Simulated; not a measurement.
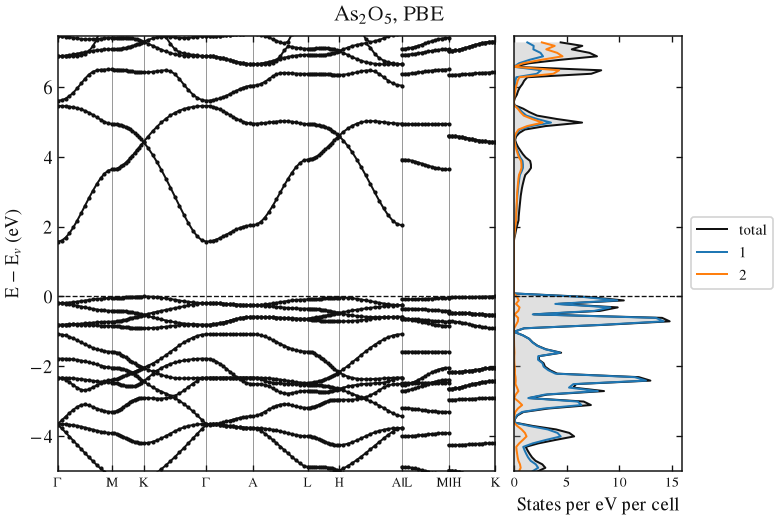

Band structure and density of states. Energies are counted from the top of the valence band. The partial curves are projected on Löwdin-orthogonalised atomic shells.

Calculation on As₂O₅, space group P6mm (No. 183), 7 atoms in the cell.

Level of theory: DFT PBE, scalar-relativistic, plane waves, PAW, no spin polarisation, 6×6×6 k mesh, Gaussian smearing of 0.02 eV.

The numbered curves are projections. Which is which? The candidates: As, O.

1 is O; 2 is As.

Metal, semiconductor or insulator, and what is the gap?

A semiconductor. The gap along this path is 1.57 eV and indirect, from the valence-band top at K to the conduction-band bottom at Γ; the smallest direct gap is 1.76 eV, at Γ.

The structure is an invented one, so it need not be a known or stable phase.

Run time: the PBE single point behind this (7 atoms in its input) took 2.7 min (wall time) on one thread of Arm Neoverse V1, with a peak memory of 0.66 GiB. The host was shared, so the time is rough. The program was a development build.
